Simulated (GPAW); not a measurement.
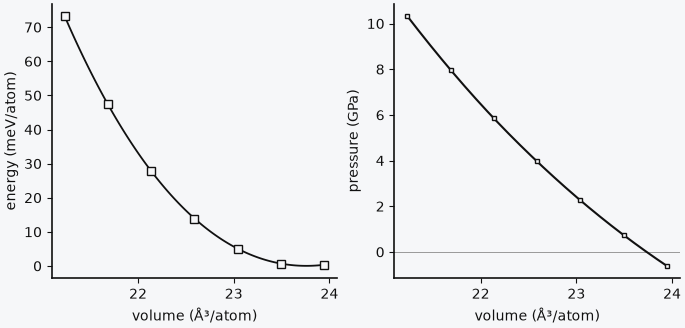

The figure shows the energy and pressure against volume for GaAs, space group F-43m (No. 216).

Cell as given: a = 3.998 Å, b = 3.998 Å, c = 3.998 Å, α = 60.00°, β = 60.00°, γ = 60.00°; 2 atoms.

Calculation (GPAW 26.7.0): PAW DFT in plane waves, on a grid or in atomic orbitals, no spin polarisation; energies at scaled volumes of the given cell, shape and fractions fixed, counted from the fit's minimum, third-order Birch-Murnaghan fit. Level: M06-L with D3.

- k mesh: 8×8×8
- occupations: Fermi–Dirac
- smearing width: 0.05 eV
- potentials: GPAW PAW data sets (gpaw data 1.2.1)
- wave cutoff: 600 eV
- program settings: basis pw

**Give the fitted equation-of-state parameters.**

A third-order Birch–Murnaghan fit gives V0 = 23.76 Å³/atom, B0 = 70 GPa and B′ = 4.9.

**Read off the course of the pressure.**

It falls from 10.32 GPa at volume 21.23 Å³/atom to −0.61 GPa at 23.95 Å³/atom, and changes sign near 23.74 Å³/atom.

Note: the fit and the printed pressures don't fully agree, or the minimum lies near the end of the range.

The M06-L+D3 equation of state behind this (2 atoms in its input) needed 6.6 min on one thread of AMD EPYC 7R13 (Zen 3). The host was shared with other jobs, which can slow a run.
